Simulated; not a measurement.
## From HSE06 to G0W0: SnO2 (Cassiterite)

Aim: the quasiparticle gap of SnO2 (Cassiterite), starting from HSE06.

Program: an electronic-structure code. Level of theory: HSE06, then G0W0 on it, plane waves, PAW. Results are calculated unless marked as measured.

**The experiments to reproduce.**

- Gap 3.6 eV: experimental gap quoted from earlier work; bulk crystal (quoted in “Study on the Photocatalytic Properties of Flower-Shaped SnO2”, 2022, pmc:9565917).

Most raw output is cut from this account.

In doubt: masses and optical values from hybrid runs of this build are listed as unsure (step 3), which bears on the screening that GW takes from such a start.

**1. The structure**

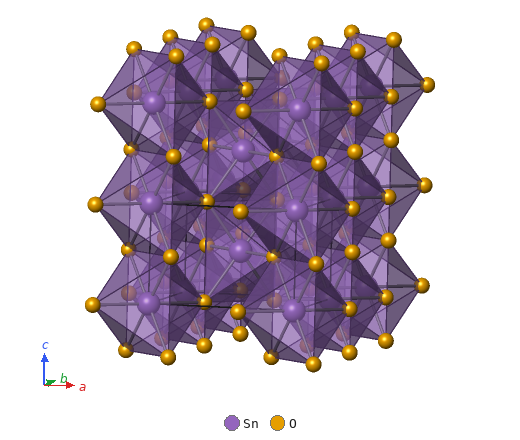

The cell as given, slightly off an axis (tin purple, oxygen orange). 1×2×2 cells are drawn. Some periodic images of atoms are drawn too.

The cell and positions come from the Crystallography Open Database and are kept as given unless a step says otherwise. The default PAW set here is soft_2. Its files were made with PBE.

**2. The starting point: HSE06**

HSE06 mixes in a quarter of exact exchange at short range. Exchange couples all pairs of k points, which makes a full band path dear, so levels are read on the mesh and at chosen points.

This step: DFT, HSE06, plane waves, PAW.

The input, input.yaml:

```yaml
crystal:
  lattice:
    - [4.738, 0.0, 0.0]
    - [0.0, 4.738, 0.0]
    - [0.0, 0.0, 3.1865]
  atoms:
    - { symbol: Sn, position: [0.0, 0.0, 0.0] }
    - { symbol: Sn, position: [0.5, 0.5, 0.5] }
    - { symbol: O, position: [0.3071, 0.3071, 0.0] }
    - { symbol: O, position: [0.1929, 0.8071, 0.5] }
    - { symbol: O, position: [0.6929, 0.6929, 0.0] }
    - { symbol: O, position: [0.8071, 0.1929, 0.5] }
kpoints:
  mp_grid: { grid: [4, 4, 4] }
  band_path:
    path:
      - [0.0, 0.0, 0.0]
      - [0.0, 0.5, 0.0]
      - [0.5, 0.5, 0.0]
      - [0.0, 0.0, 0.5]
      - [0.0, 0.5, 0.5]
      - [0.5, 0.5, 0.5]
    npoints: 1
hamiltonian:
  xc: hse06
scf:
  occupations: { method: fixed }
  n_extra_bands: 6
output:
  eigenvalues: true
```

Run with:

```
> dft run input.yaml --threads 3 --pin off --max-ram 64512MiB --backend cuda --events-out ev --progress --plain --runs-dir out --devices 1 --max-vram 24GiB  # rebuilt from the run's record
```

Run time: 20 s. Hardware: 1 × NVIDIA H100 80GB HBM3 (shared by 3 runs) with 3 threads of AMD EPYC 7R13 (Zen 3), shared host; peak memory 1.3 GiB; 26 s of CPU time.

This step gave:

| Quantity | Value |
| --- | --- |
| gap | 3.041 eV |
| valence top at | Γ |
| conduction bottom at | Γ |
| least direct gap | 3.041 eV |
| exact-exchange fraction | 0.25 |

The gap is direct, at Γ.

**3. The quasiparticle correction**

Now the one-shot GW correction: screening in the RPA, then the self-energy of the levels asked for. This step takes hard PAW files.

This step: G0W0 on HSE06, plane waves, PAW.

The input, input.yaml:

```yaml
crystal:
  lattice:
    - [4.738, 0.0, 0.0]
    - [0.0, 4.738, 0.0]
    - [0.0, 0.0, 3.1865]
  atoms:
    - { symbol: Sn, position: [0.0, 0.0, 0.0] }
    - { symbol: Sn, position: [0.5, 0.5, 0.5] }
    - { symbol: O, position: [0.3071, 0.3071, 0.0] }
    - { symbol: O, position: [0.1929, 0.8071, 0.5] }
    - { symbol: O, position: [0.6929, 0.6929, 0.0] }
    - { symbol: O, position: [0.8071, 0.1929, 0.5] }
kpoints:
  mp_grid: { grid: [4, 4, 6] }
hamiltonian:
  xc: hse06
  pseudopotentials: { kind: paw, source: dft }
scf:
  occupations: { method: fixed }
gw:
  n_empty_bands: 459
  ecut_chi: 200
  qp_bands: [v2, c2]
  qp_kpoints: band_edges
  screening: { model: contour_deformation }
```

Run time: 2.5 min. Hardware: 1 × NVIDIA H100 80GB HBM3 (shared by 3 runs) with 3 threads; peak memory 3.8 GiB.

Numbers from this step:

```
bands summed                                 : 493
RPA ε∞ on this mesh (eigenvalues)            : 3.315, 3.315, 3.615
plane waves in the screening matrix          : 471
q-points in the mesh                         : 96
G0W0 gap on the mesh                         : 3.865 eV
k of the valence top                         : 0, 0, 0
k of the conduction bottom                   : 0, 0, 0
starting gap on the mesh                     : 3.053 eV
Z at the valence top                         : 0.7895
Z at the conduction bottom                   : 0.8528
least direct G0W0 gap on the computed points : 3.865 eV
```

The gap on the mesh goes from 3.05 eV to 3.86 eV, a correction of +0.81 eV. Between the two edge states, bare exchange in place of the xc potential would open the gap by 8.81 eV, and correlation takes back 8.00 eV.

Limits: finite bands, cutoff and mesh; no spin-orbit coupling. v1 is the top filled band, c1 the lowest empty one. Levels before and after the correction, in eV, zero at the valence-band top of each column:

```
       conduction bottom  valence top
HSE06               3.05         0.00
 G0W0               3.86         0.00
```

```
       level  occupation  energy (eV)
HSE06   Γ v2           2       -0.715
HSE06   Γ v1           2        0.000
HSE06   Γ c1           0        3.053
HSE06   Γ c2           0        8.200
 G0W0   Γ v2           2       -0.714
 G0W0   Γ v1           2        0.000
 G0W0   Γ c1           0        3.865
 G0W0   Γ c2           0        9.056
```

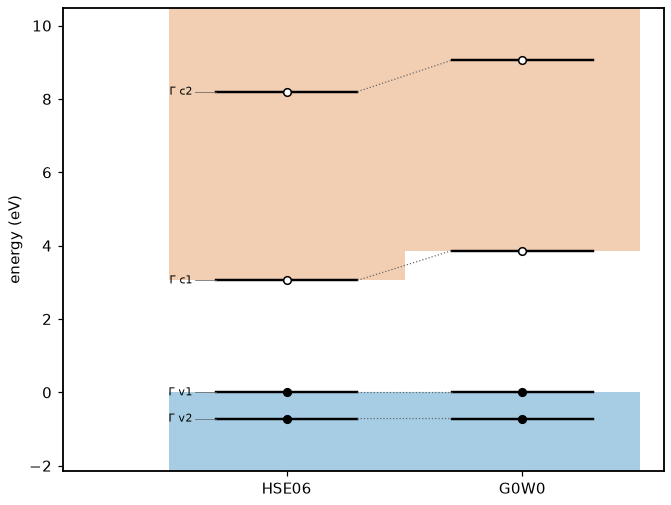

Levels before and after the correction. Shaded: valence and conduction bands. Filled marks are occupied levels, open marks empty ones.

Mean over the mesh in bins of 0.25 1/Å. Table of static inverse dielectric function, diagonal by length of q+G:

```
length of q+G (Å⁻¹)  static inverse dielectric function, diagonal
               0.33                                         0.315
               1.03                                         0.441
               1.74                                         0.589
               2.50                                         0.722
               3.25                                         0.814
               4.27                                         0.888
               5.00                                         0.923
               5.75                                         0.949
               6.50                                         0.968
               7.18                                         0.979
```

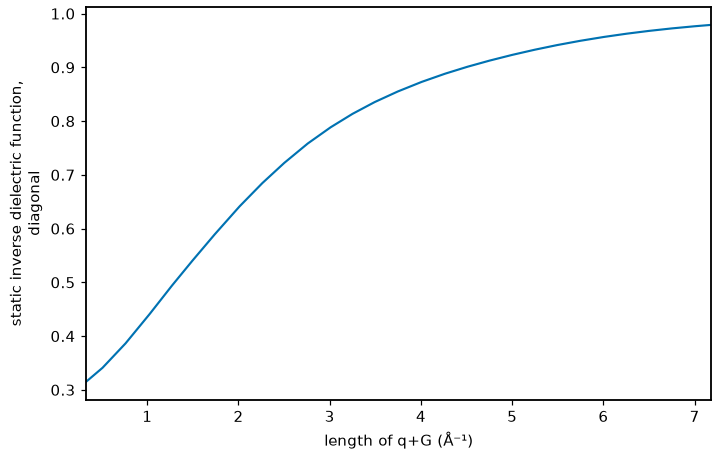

Static inverse dielectric function, diagonal, plotted against length of q+G.

The parts of the quasiparticle energy at the two band edges (eV; QP = start + Σx + Σc − Vxc):

```
 run               edge  start      Σx     Σc     Vxc     Z     QP
G0W0        valence top   9.79  -27.19   4.39  -22.49  0.79   9.48
G0W0  conduction bottom  12.85  -13.66  -3.60  -17.77  0.85  13.35
```

For a hybrid start, Vxc holds its share of exact exchange.

**4. Outcome**

- HSE06 gap: 3.04 eV, direct
- G0W0 gap on the mesh: 3.86 eV, from k = Γ to k = Γ
- GW settings: 4×4×6 mesh, 459 empty bands, screening to 200 eV, hard PAW files
- known limits: not at the basis limit; no spin-orbit coupling

The correction moves the gap on the mesh from 3.05 eV to 3.86 eV (+0.81 eV): the valence edge shifts by −0.31 eV and the conduction edge by +0.50 eV on the run's own scale. Z is 0.79 and 0.85 at the edges, as usual for well-defined quasiparticles. The GW step took 2.5 min, about 7.6 times the 20 s of the HSE06 step. Bands and cutoff are finite, so the gap is not at the basis limit. The miss can reach some tenths of an eV and take either sign; the mesh is an error of its own. Against experiment, by G0W0@HSE06: the gap of 3.86 eV lies +0.26 eV from the measured 3.6 eV (kind not stated, quoted 2022). The calculation has static nuclei and no excitons; a measured gap holds zero-point and thermal motion, which mostly lowers it. The many-body steps are scalar-relativistic: spin-orbit coupling is not in them.

[Paths, hosts, dates, memory and timing lines, banners, echoed tables and standing remarks are left out of the program output.]

[Logs are printed without paths, hosts, clocks, repeated set-up lines and the standing remarks that a program may print on its own settings, such as how far it seeks lower states.]

[Runs of the session that timed out or met a known fault of the program may be left out.]

[Cells called generated may have been cut or substituted from an entry of the Crystallography Open Database or the Materials Project.]

[Hosts, paths, dates, database ids (printed as entryN), source tags and the programs' standing remarks are cut or masked in the printed files.]
